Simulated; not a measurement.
## Sb_C in SiC (P6_3mc), charge 0

One charge state (0) of a substitutional impurity in SiC (P6_3mc), run in a cell of 108 host atoms with 1 C taken out and 1 Sb put in.

Calculated with an electronic-structure code; plane-wave PAW DFT, r2SCAN; relaxation and single points of a defect supercell.

### 1. Set-up

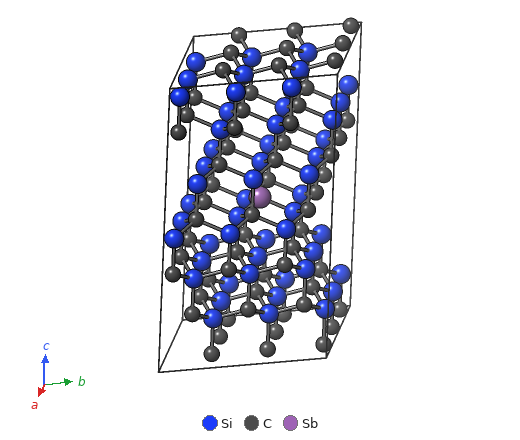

The cell as given, slightly off an axis (silicon blue, carbon dark grey, antimony purple). Bonds to atoms that aren't drawn are left out. Some periodic images of atoms are drawn too.

The cell holds 108 atoms: 54 Si, 53 C and 1 Sb. Its edges and angles: a = 9.236 Å, b = 9.236 Å, c = 15.108 Å, α = 90.0°, β = 90.0°, γ = 120.0°. It derives from SiC (space group P6_3mc). Nearest the centre at fractional (0.556, 0.444, 0.542): Sb59 at 0.00 Å, Si89 at 1.89 Å, Si53 at 1.89 Å, Si101 at 1.89 Å, Si51 at 1.89 Å, C23 at 3.08 Å, C47 at 3.08 Å, C11 at 3.08 Å.

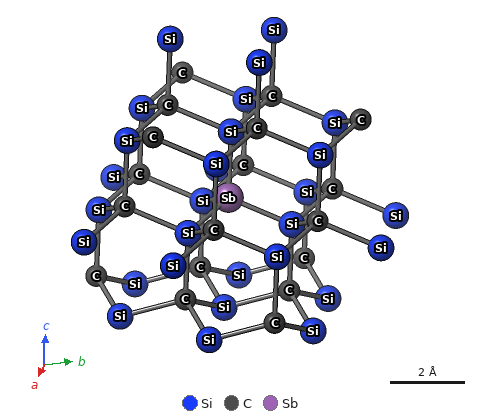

The atoms within 5 Å of the centre.

Screening for the image-charge correction: ε∞ = (7.09, 7.09, 7.35), ε0 = (10.43, 10.43, 10.95), computed on the host (DFPT, PBEsol, on the r2SCAN cell), and a cell off the functional's own equilibrium shifts the ionic part.

The cell's shortest repeat is 9.2 Å.

Spin is on, and the cell's moment is fixed at 1 μB.

### 2. Relaxing the atoms, r2SCAN

Each atom starts 0.05 Å or so off its site in a random direction: a symmetric start keeps its symmetry, and would miss off-centre moves and Jahn–Teller distortions. Forces are taken at one point at (¼, ¼, ¼). The electron count is odd, so at least one spin is unpaired; this run locks the moment at 1 μB.

q0_M1.relax/input.yaml

```yaml
crystal:
  lattice:
    - [9.23599493, 0.0, 0.0]
    - [-4.61799746, 7.99860624, 0.0]
    - [0.0, 0.0, 15.1078644]
  atoms:
    - { symbol: Si, position: [0.11111111, 0.22222222, 0.8329854] }
    - { symbol: Si, position: [0.22222222, 0.11111111, 0.3329854] }
    - { symbol: Si, position: [0.22222222, 0.11111111, 0.66650102] }
[... 1 atom line left out ...]
    - { symbol: Si, position: [0.0, 0.0, 0.49972248] }
[... 3 atom lines left out ...]
    - { symbol: C, position: [0.11111111, 0.22222222, 0.70799668] }
[... 1 atom line left out ...]
    - { symbol: C, position: [0.22222222, 0.11111111, 0.54152848] }
[... 2 atom lines left out ...]
    - { symbol: Si, position: [0.22222222, 0.44444444, 0.3329854] }
    - { symbol: Si, position: [0.22222222, 0.44444444, 0.66650102] }
[... 1 atom line left out ...]
    - { symbol: Si, position: [0.0, 0.33333333, 0.49972248] }
[... 5 atom lines left out ...]
    - { symbol: C, position: [0.22222222, 0.44444444, 0.54152848] }
[... 5 atom lines left out ...]
    - { symbol: Si, position: [0.0, 0.66666667, 0.49972248] }
[... 2 atom lines left out ...]
    - { symbol: C, position: [0.0, 0.66666667, 0.37436694] }
[... 4 atom lines left out ...]
    - { symbol: Si, position: [0.44444444, 0.22222222, 0.8329854] }
    - { symbol: Si, position: [0.55555556, 0.11111111, 0.3329854] }
    - { symbol: Si, position: [0.55555556, 0.11111111, 0.66650102] }
[... 1 atom line left out ...]
    - { symbol: Si, position: [0.33333333, 0.0, 0.49972248] }
[... 2 atom lines left out ...]
    - { symbol: C, position: [0.33333333, 0.0, 0.37436694] }
    - { symbol: C, position: [0.44444444, 0.22222222, 0.70799668] }
[... 1 atom line left out ...]
    - { symbol: C, position: [0.55555556, 0.11111111, 0.54152848] }
[... 1 atom line left out ...]
    - { symbol: Si, position: [0.44444444, 0.55555556, 0.8329854] }
    - { symbol: Si, position: [0.55555556, 0.44444444, 0.3329854] }
    - { symbol: Si, position: [0.55555556, 0.44444444, 0.66650102] }
[... 1 atom line left out ...]
    - { symbol: Si, position: [0.33333333, 0.33333333, 0.49972248] }
[... 2 atom lines left out ...]
    - { symbol: C, position: [0.33333333, 0.33333333, 0.37436694] }
    - { symbol: C, position: [0.44444444, 0.55555556, 0.70799668] }
[... 1 atom line left out ...]
    - { symbol: Sb, position: [0.55555556, 0.44444444, 0.54152848] }
[... 2 atom lines left out ...]
    - { symbol: Si, position: [0.55555556, 0.77777778, 0.3329854] }
    - { symbol: Si, position: [0.55555556, 0.77777778, 0.66650102] }
[... 1 atom line left out ...]
    - { symbol: Si, position: [0.33333333, 0.66666667, 0.49972248] }
[... 2 atom lines left out ...]
    - { symbol: C, position: [0.33333333, 0.66666667, 0.37436694] }
[... 2 atom lines left out ...]
    - { symbol: C, position: [0.55555556, 0.77777778, 0.54152848] }
[... 5 atom lines left out ...]
    - { symbol: Si, position: [0.66666667, 0.0, 0.49972248] }
[... 3 atom lines left out ...]
    - { symbol: C, position: [0.77777778, 0.22222222, 0.70799668] }
[... 3 atom lines left out ...]
    - { symbol: Si, position: [0.77777778, 0.55555556, 0.8329854] }
    - { symbol: Si, position: [0.88888889, 0.44444444, 0.3329854] }
    - { symbol: Si, position: [0.88888889, 0.44444444, 0.66650102] }
[... 1 atom line left out ...]
    - { symbol: Si, position: [0.66666667, 0.33333333, 0.49972248] }
[... 2 atom lines left out ...]
    - { symbol: C, position: [0.66666667, 0.33333333, 0.37436694] }
    - { symbol: C, position: [0.77777778, 0.55555556, 0.70799668] }
[... 1 atom line left out ...]
    - { symbol: C, position: [0.88888889, 0.44444444, 0.54152848] }
[... 2 atom lines left out ...]
    - { symbol: Si, position: [0.88888889, 0.77777778, 0.3329854] }
    - { symbol: Si, position: [0.88888889, 0.77777778, 0.66650102] }
[... 1 atom line left out ...]
    - { symbol: Si, position: [0.66666667, 0.66666667, 0.49972248] }
[... 2 atom lines left out ...]
    - { symbol: C, position: [0.66666667, 0.66666667, 0.37436694] }
    - { symbol: C, position: [0.77777778, 0.88888889, 0.70799668] }
[... 1 atom line left out ...]
    - { symbol: C, position: [0.88888889, 0.77777778, 0.54152848] }
    - { symbol: C, position: [0.77777778, 0.88888889, 0.04152848] }
  host:
    repeats: [3, 3, 1]
    atoms:
      - { symbol: Si, position: [0.33333333, 0.66666667, 0.8329854] }
      - { symbol: Si, position: [0.66666667, 0.33333333, 0.3329854] }
      # ... 10 more atoms of the perfect host
basis:
  ecutwfc: 500
  xc_grid: 2
hamiltonian:
  xc: r2scan
  pseudopotentials: { kind: paw, paw: { folder: soft_1 } }
kpoints:
  mp_grid: { grid: [1, 1, 1], shift: [0.25, 0.25, 0.25] }
magnetization:
  spin_polarized: true
  initial_magnetization: 1
  spin_locking: { lock_magnetization: hard }
scf:
  occupations: { method: fixed }
  max_iter: 80
output:
  forces: true
  charged_corrections:
    epsilon: [7.09, 7.09, 7.35]
    static_epsilon: [10.43, 10.43, 10.95]
    defect_position: [0.555556, 0.444444, 0.541528]
relax:
  f_tol: 0.02
  max_steps: 80
  random_displacement: { amplitude: 0.05, seed: 6822 }
checkpoint:
  write: "../q0_M1.relax.run"
  compress: false
  write_wavefunctions: true
  write_every: 100000
```

Started as:

```console
dft run input.yaml --threads 4 --pin off --max-ram 15073MiB --backend cpu --events-out ev --progress --plain --runs-dir out
```

Numbers of over 12 decimals in the logs are rounded to 6 here.

The program printed:

```text
[... repeated set-up lines and file paths are left out, and long positions are rounded to six places ...]
Warning: This run holds its total moment fixed (magnetization.spin_locking.lock_magnetization: hard) and mixes its density by anderson or broyden (scf.mixing.algorithm, typed or taken by auto). [...]
Engine: dft, aarch64-unknown-linux-gnu
Pseudopotentials: kind: paw
Pseudopotential: Si, paw, valence charge 4, recommended cutoff 500 eV (meta_gga), soft_1/Si.paw
Pseudopotential: C, paw, valence charge 4, recommended cutoff 500 eV (meta_gga), soft_1/C.paw
Pseudopotential: Sb, paw, valence charge 15, recommended cutoff 500 eV (meta_gga), soft_1/Sb.paw
Functional definition: r2SCAN
  parameter k0 = 0.174
  parameter k1 = 0.065
  parameter a1 = 4.9479
  exchange = r2scan_x(k0 = k0, k1 = k1, a1 = a1)
  correlation = r2scan_c
Crystal: 108 atoms, lattice volume = 1116.095 Å³
Basis set: ecut = 500 eV, 28399 PW (Γ), exchange–correlation on 144×144×240 points (8 copies of the dense FFT grid, shifted against one another)
Bands: 330, of which v1, the nominal top of the filled ones, is band 222 counted from 1 (221 counted from 0)
Symmetry: 1 space group operations
k-points: 1
Non-local potential: Si, projectors of the file, l = 0: 2, l = 1: 2, l = 2: 1
Non-local potential: C, projectors of the file, l = 0: 2, l = 1: 2, l = 2: 1
Non-local potential: Sb, projectors of the file, l = 0: 2, l = 1: 2, l = 2: 2, l = 3: 1
PAW form: soft (Blöchl's): semilocal exchange-correlation on the pseudo side does not see the compensation charge
PAW frozen core: Si, regenerated for the run's functional (the file was generated under x = pbe(κ = 0.804, μ = 0.219515), c = pbe(β = 0.066725))
PAW frozen core: C, regenerated for the run's functional (the file was generated under x = pbe(κ = 0.804, μ = 0.219515), c = pbe(β = 0.066725))
PAW frozen core: Sb, regenerated for the run's functional (the file was generated under x = pbe(κ = 0.804, μ = 0.219515), c = pbe(β = 0.066725))
PAW one-centre angular grid: Si, 302 points (default); XC on 160 Gauss nodes
PAW one-centre angular grid: C, 302 points (default); XC on 219 of its mesh's 2255 points in the sphere
PAW one-centre angular grid: Sb, 590 points (default); XC on 160 Gauss nodes
Initial density: superposition of atomic densities (chi_scale 0.1, normalization cell)
Starting moments: Σ|m| = 1 μB on 108 of 108 sites
Initial wavefunctions: pseudopotential atomic-orbital guess
Functional: x = r2scan, c = r2scan; τ floored in thin density (d = 2e-4 eV/Å³)
SCF iter   1: F=—  HF=-54428.317080 eV  |F-HF|=—  |Δ(HF+E_count)|=         —  Δρ=7.18e-2 (↑7.13e-2 ↓7.18e-2)  dr2=2.84e2  dr2_τ=7.41e0  dr2_m=7.86e-3  M=1.000 μB ∫|m|=1.002 μB  β_m=1.20  ethr=3.10e-3  ⟨swp⟩=5.0  Hψ=2248  notcnv=0  defer=208
preconditioner: auto → Resta (q_TF=auto, 2.339 Å⁻¹)  ε∞=3.8  [insulator: Δε(μ)=0.226 eV  Ē_g=13.748 eV  n_scr=244 (ndim 8)  ℏωp=23.1 eV  f_vac=0.000  ε∞_Penn≈3.8]
spin=Collinear: Resta preconditioning applied to the charge; magnetization (m = ρ↑ − ρ↓) channel mixes plain (no charge-response kernel on spin).
SCF iter   2: F=—  HF=-54373.026235 eV  |F-HF|=—  |Δ(HF+E_count)|=    5.53e1  Δρ=4.16e-2 (↑4.16e-2 ↓4.16e-2)  dr2=9.21e1  dr2_τ=3.89e-1  dr2_m=5.34e-4  M=1.000 μB ∫|m|=1.112 μB  β_m=1.20  ethr=3.10e-3  ⟨swp⟩=3.0  Hψ=1121  notcnv=0  defer=212  κ⁻¹=1.0e0(r=1)
SCF iter   3: F=—  HF=-54356.075441 eV  |F-HF|=—  |Δ(HF+E_count)|=    1.70e1  Δρ=1.58e-2 (↑1.58e-2 ↓1.58e-2)  dr2=7.76e0  dr2_τ=3.47e-2  dr2_m=1.62e-4  M=1.000 μB ∫|m|=1.207 μB  β_m=1.20  ethr=3.10e-3  ⟨swp⟩=3.0  Hψ=1013  notcnv=0  defer=210  κ⁻¹=6.1e-2(r=2)
SCF iter   4: F=—  HF=-54356.822542 eV  |F-HF|=—  |Δ(HF+E_count)|=   7.47e-1  Δρ=1.04e-2 (↑1.04e-2 ↓1.04e-2)  dr2=2.78e0  dr2_τ=1.47e-2  dr2_m=4.48e-5  M=1.000 μB ∫|m|=1.197 μB  β_m=1.20  ethr=1.75e-3  ⟨swp⟩=3.0  Hψ=967  notcnv=0  defer=213  κ⁻¹=3.5e-3(r=3)
SCF iter   5: F=—  HF=-54357.289944 eV  |F-HF|=—  |Δ(HF+E_count)|=   4.67e-1  Δρ=1.19e-3 (↑1.19e-3 ↓1.18e-3)  dr2=5.68e-2  dr2_τ=8.28e-4  dr2_m=1.24e-4  M=1.000 μB ∫|m|=1.171 μB  β_m=1.20  ethr=6.28e-4  ⟨swp⟩=3.5  Hψ=894  notcnv=0  defer=212  κ⁻¹=6.1e-5(r=4)
SCF iter   6: F=—  HF=-54357.287827 eV  |F-HF|=—  |Δ(HF+E_count)|=   2.12e-3  Δρ=7.10e-4 (↑6.95e-4 ↓7.10e-4)  dr2=1.77e-2  dr2_τ=9.86e-5  dr2_m=2.23e-5  M=1.000 μB ∫|m|=1.173 μB  β_m=1.20  ethr=1.28e-5  ⟨swp⟩=3.5  Hψ=840  notcnv=0  defer=213  κ⁻¹=5.5e-5(r=5)
SCF iter   7: F=—  HF=-54357.291024 eV  |F-HF|=—  |Δ(HF+E_count)|=   3.20e-3  Δρ=3.47e-4 (↑3.47e-4 ↓3.40e-4)  dr2=3.58e-3  dr2_τ=1.85e-5  dr2_m=7.70e-6  M=1.000 μB ∫|m|=1.176 μB  β_m=1.20  ethr=3.99e-6  ⟨swp⟩=3.5  Hψ=905  notcnv=0  defer=213  κ⁻¹=4.9e-6(r=6)
SCF iter   8: F=—  HF=-54357.291487 eV  |F-HF|=—  |Δ(HF+E_count)|=   4.64e-4  Δρ=1.76e-4 (↑1.62e-4 ↓1.76e-4)  dr2=8.68e-4  dr2_τ=4.23e-6  dr2_m=1.00e-5  M=1.000 μB ∫|m|=1.173 μB  β_m=1.20  ethr=8.08e-7  ⟨swp⟩=2.0  Hψ=1095  notcnv=0  defer=213  κ⁻¹=2.4e-6(r=7)
SCF iter   9: F=—  HF=-54357.291893 eV  |F-HF|=—  |Δ(HF+E_count)|=   4.05e-4  Δρ=4.06e-5 (↑3.69e-5 ↓4.06e-5)  dr2=6.82e-5  dr2_τ=4.19e-7  dr2_m=8.58e-7  M=1.000 μB ∫|m|=1.173 μB  β_m=1.20  ethr=1.96e-7  ⟨swp⟩=2.5  Hψ=984  notcnv=0  defer=213  κ⁻¹=3.2e-7(r=8)
[...]
relax step   7: F+E_penalty+E_count = -54375.20860541 eV  Δ(F+E_penalty+E_count) = +1.232e-4 eV  max|allowed force component| = 1.318e-1 eV/Å  Δτ_max = 0.0261 Å  (8 SCF iters, dr2 threshold 6.89e-7 eV, rejected (line search))
relax step   8: F+E_penalty+E_count = -54375.20872869 eV  Δ(F+E_penalty+E_count) = -7.942e-8 eV  max|allowed force component| = 9.447e-2 eV/Å  Δτ_max = 0.0000 Å  (9 SCF iters, accepted)
relax step   9: F+E_penalty+E_count = -54375.20861091 eV  Δ(F+E_penalty+E_count) = +1.178e-4 eV  max|allowed force component| = 1.318e-1 eV/Å  Δτ_max = 0.0261 Å  (8 SCF iters, dr2 threshold 1.61e-6 eV, rejected (line search))
[...]
relax step  10: F+E_penalty+E_count = -54375.21200926 eV  Δ(F+E_penalty+E_count) = -3.281e-3 eV  max|allowed force component| = 1.130e-2 eV/Å  Δτ_max = 0.0127 Å  (8 SCF iters, accepted)
NSCF: frozen V_eff on 1 k-points
the band table was solved once a step of the walk had ended and its energy, with any forces and stress, was formed, with the checks that follow a solve (3418 applications of the Hamiltonian). They found nothing against the state; [...]
iter 1 solved again at ethr=8.23e-12 eV; its pass at ethr=3.10e-3 eV (dr2=3.65e-8 eV) is discarded
SCF iter   1: F=—  HF=-54375.212009 eV  |F-HF|=—  |Δ(HF+E_count)|=         —  Δρ=9.99e-7 (↑9.99e-7 ↓9.76e-7)  dr2=3.64e-8  dr2_τ=1.49e-10  dr2_m=2.31e-10  M=1.000 μB ∫|m|=1.180 μB  β_m=1.20  ethr=8.23e-12  ⟨swp⟩=1.0  Hψ=1834  notcnv=0
SCF iter   2: F=-54375.212009 eV  HF=-54375.212009 eV  |F-HF|=1.01e-8  |Δ(HF+E_count)|=   9.33e-9  Δρ=7.42e-7 (↑7.42e-7 ↓7.32e-7)  dr2=1.89e-8  dr2_τ=8.46e-11  dr2_m=2.13e-11  M=1.000 μB ∫|m|=1.180 μB  ethr=8.22e-12  ⟨swp⟩=3.0  Hψ=1278  notcnv=0
SCF 11 converged in 2 iterations: F = -54375.212009 eV  dr2 = 1.89e-8
NSCF: frozen V_eff on 1 k-points
the band table was solved once a step of the walk had ended and its energy, with any forces and stress, was formed, with the checks that follow a solve (2123 applications of the Hamiltonian). They found nothing against the state; [...]
SCF converged after 2 iterations
Stability not checked: this state was not tested for a lower state beside it, because the mixer in use, unlike msr1, does not test its closes by its own steps (another_mixer; see scf.mixing.algorithm and scf.lower_state_search)
Magnetization: 1.0000 μB (222.0000 up, 221.0000 down)
Absolute magnetization: 1.1830 μB (∫|ρ↑−ρ↓|, with the PAW one-centre terms)
Spin contamination: 0.0042 ħ² per cell (⟨S²⟩ above its minimum at these occupations)
Per-site moments (μB) at R_I (Å): [(0.00157295, 0.776151), (0.00211895, 0.769552), (0.00446162, 0.774687), [... 105 left out ...]
Free energy (F): -54375.212009 eV
Harris-Foulkes:  -54375.212009 eV  (|F-HF|=1.01e-8)
Internal energy: -54375.212009 eV  (E = F + TS)
E sigma→0 (E₀):  -54375.212009 eV
Fermi energy:    12.059112 (↑ 12.059112, ↓ 9.842930) eV
--- Per-component energies (eV) ---
  E_band       = 1296.312067
  E_kinetic    = 7327.587756
  E_local      = -6855.391397  (includes V_loc(G=0)·N_el)
  E_nonlocal   = 2759.121030
  E_hartree    = 2527.807039
  E_xc         = -5536.324210
  E_vxc        = -6413.929522  (∫ρ·V_xc dr)
  E_paw        = -37946.145860  (= ΣΔE_a)
  E_vpaw       = -876.025801  (= ΣTr[D̂ρ^β])
  E_aug_tail   = 0.000833  (compensation charges beyond the density's cutoff)
  E_vtau       = 299.335297  (kinetic-family band-sum trace: ∫τ·v_τ [+ j·A + Jᵃ·Aᵃ] dr)
  E_ewald      = -16646.932853
  E_core_change = -4.934346  (= ΣΔE_core)
  E_smearing   = -0.000000  (= −TS)
  E_closure    = 0.000000  (closes the sum)
  Σ components = -54375.212009   (vs F -54375.212009, Δ=0.00e0)
--- Forces (eV/Å), atoms counted from 1 ---
  atom   1  Si    -0.00122443     0.00004966    -0.00092656
  atom   2  Si     0.00218748    -0.00346683     0.00049958
  [... 8 atoms left out ...]
  atom  11  C      0.00670277     0.00014546     0.00381112
  [... 11 atoms left out ...]
  atom  23  C      0.00123330     0.00277057     0.00235271
  [... 23 atoms left out ...]
  atom  47  C     -0.00154479     0.00306176    -0.00062825
  [... 3 atoms left out ...]
  atom  51  Si    -0.00174061     0.00028890    -0.01169301
  [... 1 atom left out ...]
  atom  53  Si    -0.00714681    -0.00807636    -0.00277542
  [... 5 atoms left out ...]
  atom  59  Sb     0.00449683    -0.00197766     0.00174207
  [... 11 atoms left out ...]
  atom  71  C     -0.00186057    -0.00285608     0.00190552
  [... 17 atoms left out ...]
  atom  89  Si    -0.00025974    -0.00081478     0.00076675
  [... 11 atoms left out ...]
  atom 101  Si     0.00327740     0.00983161    -0.00189542
  [... 5 atoms left out ...]
  atom 107  C      0.00428489    -0.00640111     0.00377612
  [... 1 atom left out ...]
  max |Σ_I F_I| component: 3.97e-2 eV/Å
--- Band table (eV) ---
  k-point 0 ↑: bands = ["-18.3864", "-18.3823", "-18.3789", "-18.3018", [... 322 left out ...] "18.3781", "18.4236", "18.4531", "18.4736"]
  k-point 0 ↓: bands = ["-18.3806", "-18.3777", "-18.3742", "-18.2962", [... 322 left out ...] "18.4010", "18.4400", "18.4699", "18.4902"]
--- Relaxed structure (10 steps of the walk, 8 accepted, 0 SCFs on fresh bases) ---
  F+E_penalty+E_count = -54375.21200926 eV   max|allowed force component| = 1.130e-2 eV/Å
  atoms:
    - { symbol: Si, position: [0.111628, 0.221514, 0.833158] }
    - { symbol: Si, position: [0.219421, 0.109800, 0.329376] }
    [... 8 atoms left out ...]
    - { symbol: C, position: [0.216046, 0.104361, 0.542205] }
    [... 11 atoms left out ...]
    - { symbol: C, position: [0.215930, 0.445964, 0.541953] }
    [... 23 atoms left out ...]
    - { symbol: C, position: [0.553454, 0.104999, 0.541645] }
    [... 3 atoms left out ...]
    - { symbol: Si, position: [0.555678, 0.444342, 0.698060] }
    [... 1 atom left out ...]
    - { symbol: Si, position: [0.284533, 0.309274, 0.489752] }
    [... 5 atoms left out ...]
    - { symbol: Sb, position: [0.553537, 0.446701, 0.544752] }
    [... 11 atoms left out ...]
    - { symbol: C, position: [0.554062, 0.784110, 0.541965] }
    [... 17 atoms left out ...]
    - { symbol: Si, position: [0.687476, 0.312260, 0.490170] }
    [... 11 atoms left out ...]
    - { symbol: Si, position: [0.690972, 0.715723, 0.489769] }
    [... 5 atoms left out ...]
    - { symbol: C, position: [0.895824, 0.784031, 0.542231] }
    [... 1 atom left out ...]
```

Elapsed: 12 min, on 4 threads of Arm Neoverse V1, shared host; peak memory 5.4 GiB.

The steps of the relaxation:

```csv
step,energy less that of the first step (eV),largest force component (eV/Å)
1,0.0000,22.8492
2,-12.0517,7.8459
3,-17.2944,1.8479
4,-17.8403,0.8011
5,-17.9067,0.2226
6,-17.9168,0.0945
7,-17.9167,0.1318
8,-17.9168,0.0945
9,-17.9167,0.1318
10,-17.9201,0.0113
```

Relaxation steps 7, 9 were tried and not accepted.

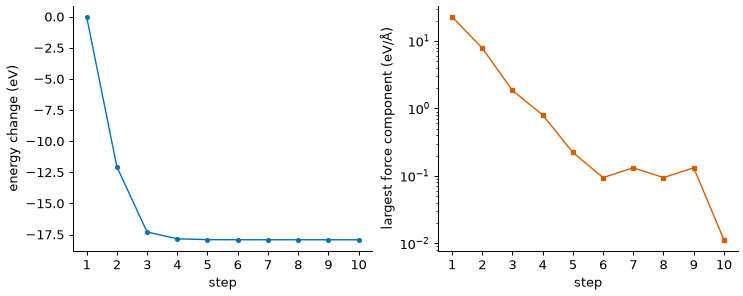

Energy and largest force along the relaxation.

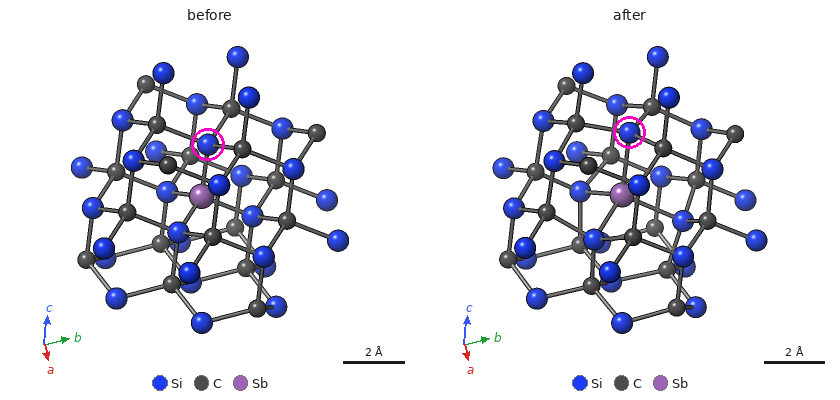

Before and after: the atoms that start within 5 Å of the centre. Si51, which moves most, is ringed if it is among them.

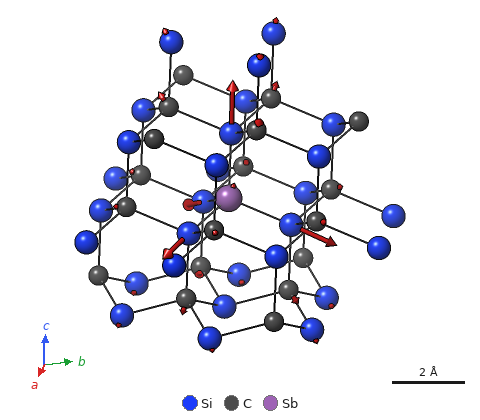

Displacements in the relaxation from the typed sites near the centre, exaggerated, the mean shift taken out; the longest in the cell stands for 0.48 Å.

The atoms that moved most (Å, from the sites as typed, ahead of the random displacement, the mean shift of all atoms taken out):

| atom | dx | dy | dz | length |
| --- | --- | --- | --- | --- |
| Si51 | 0.006 | -0.003 | 0.478 | 0.478 |
| Si101 | 0.002 | 0.390 | -0.149 | 0.418 |
| Si53 | -0.335 | -0.195 | -0.150 | 0.416 |
| Si89 | 0.294 | -0.171 | -0.143 | 0.369 |
| C93 | 0.060 | 0.027 | 0.093 | 0.114 |
| C45 | 0.006 | -0.065 | 0.093 | 0.114 |
| C57 | -0.047 | 0.026 | 0.094 | 0.109 |
| C104 | -0.010 | 0.059 | -0.087 | 0.106 |

The largest force component ends at 0.0113 eV/Å, within the tolerance of 0.02 eV/Å. The energy fell by 17.92 eV, counted from the randomly displaced start.

Neighbours of Sb59 at the end:

```csv
atom,distance (Å)
Si89,2.300
Si53,2.307
Si101,2.307
Si51,2.316
C71,3.114
C23,3.115
C57,3.130
C107,3.139
C11,3.140
C95,3.154
C47,3.156
C93,3.161
C45,3.162
```

(Part 1 of 2 ends here.)

[Logs are printed without paths, hosts, clocks, repeated set-up lines and the standing remarks that a program may print on its own settings, such as how far it seeks lower states.]

[Hosts, paths, dates, database ids (printed as entryN), source tags and the programs' standing remarks are cut or masked in the printed files.]

[A defect's name tells the site on which it was built; relaxed atoms can leave that site.]

[For some hosts the program warned that the k-mesh of the response run may be too coarse for force constants and the static dielectric constant; such warnings are not shown here.]
